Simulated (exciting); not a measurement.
The calculation's input:

```
<input>
  <title>TaN</title>
  <structure speciespath="./" tshift="false">
    <crystal scale="1">
      <basevect>0.000000000000 4.178794843086 4.178794843086</basevect>
      <basevect>4.178794843086 0.000000000000 4.178794843086</basevect>
      <basevect>4.178794843086 4.178794843086 0.000000000000</basevect>
    </crystal>
    <species speciesfile="Ta.xml" rmt="2.3">
      <atom coord="0.500000000000 0.500000000000 0.500000000000"/>
    </species>
    <species speciesfile="N.xml" rmt="1.45">
      <atom coord="0.000000000000 0.000000000000 0.000000000000"/>
    </species>
  </structure>
  <groundstate do="fromscratch" ngridk="7 7 7" rgkmax="7.5" gmaxvr="14" lmaxapw="10" lmaxmat="10" lmaxvr="8" xctype="GGA_PBE" stype="Fermi Dirac" swidth="0.00183747" nempty="24" ValenceRelativity="iora*" epsengy="1e-05" epspot="1e-05" maxscl="60" outputlevel="normal">
    <spin spinorb="true"/>
  </groundstate>
  <properties>
    <bandstructure>
      <plot1d>
        <path steps="80">
          <point coord="0 0 0" label="G"/>
          <point coord="0.5 0 0.5" label="X"/>
          <point coord="0.5 0.25 0.75" label="W"/>
          <point coord="0.375 0.375 0.75" label="K"/>
          <point coord="0 0 0" label="G"/>
          <point coord="0.5 0.5 0.5" label="L"/>
          <point coord="0.625 0.25 0.625" label="U"/>
          <point coord="0.5 0.25 0.75" label="W"/>
          <point coord="0.5 0.5 0.5" label="L"/>
          <point coord="0.375 0.375 0.75" label="K" breakafter="true"/>
          <point coord="0.625 0.25 0.625" label="U"/>
          <point coord="0.5 0 0.5" label="X"/>
        </path>
      </plot1d>
    </bandstructure>
    <dos nwdos="300" winddos="-0.6 0.5" inttype="tetra" ngrdos="100" nsmdos="1" lmirep="true"/>
    <chargedensityplot>
      <plot3d>
        <box grid="16 16 16">
          <origin coord="0 0 0"/>
          <point coord="1 0 0"/>
          <point coord="0 1 0"/>
          <point coord="0 0 1"/>
        </box>
      </plot3d>
    </chargedensityplot>
    <elfplot>
      <plot3d>
        <box grid="16 16 16">
          <origin coord="0 0 0"/>
          <point coord="1 0 0"/>
          <point coord="0 1 0"/>
          <point coord="0 0 1"/>
        </box>
      </plot3d>
    </elfplot>
    <exccplot>
      <plot3d>
        <box grid="16 16 16">
          <origin coord="0 0 0"/>
          <point coord="1 0 0"/>
          <point coord="0 1 0"/>
          <point coord="0 0 1"/>
        </box>
      </plot3d>
    </exccplot>
  </properties>
</input>
```

Launched as:

```sh
OMP_NUM_THREADS=1 exciting_smp
```

Below, planes, directions and counts refer to the conventional cell (a = 4.42 Å, b = 4.42 Å, c = 4.42 Å, α = 90.00°, β = 90.00°, γ = 90.00°).

Space group Fm-3m; a structure from a database of computed crystals, not necessarily the ambient phase.

Method: Kohn-Sham DFT of a periodic cell, PBE, spin-orbit coupling, all-electron LAPW+lo, shipped species files (exciting).

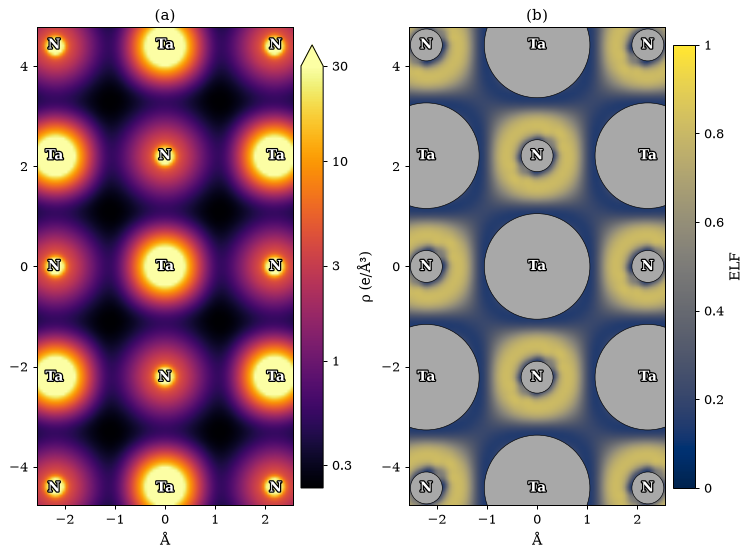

TaN. (a) total electron density; (b) ELF on the (001) plane of the conventional cell. Grey discs cover the atomic cores in the ELF map.

Q: Describe what can be read from this map.

A:
- Atoms in the plane: Ta and N.
- Ta–N (2.21 Å): ρ is about 0.54 e/Å³ halfway; the ELF peaks at about 0.80 in the valence shell of N, 0.6 Å from its nucleus, and is about 0.15 at the midpoint: no shared electron pair shows on this line.
- Ta–Ta (3.13 Å): the density is about 0.23 e/Å³ at the midpoint; the ELF is about 0.20 at the midpoint: no localised pair shows between them.
- Between the atoms the lowest density in this plane is 0.23 e/Å³.

Run time: the PBE band structure with spin-orbit coupling behind this (2 atoms in its input) took 6.7 min of wall time on one thread of Arm Neoverse V1. The host was shared with other jobs.
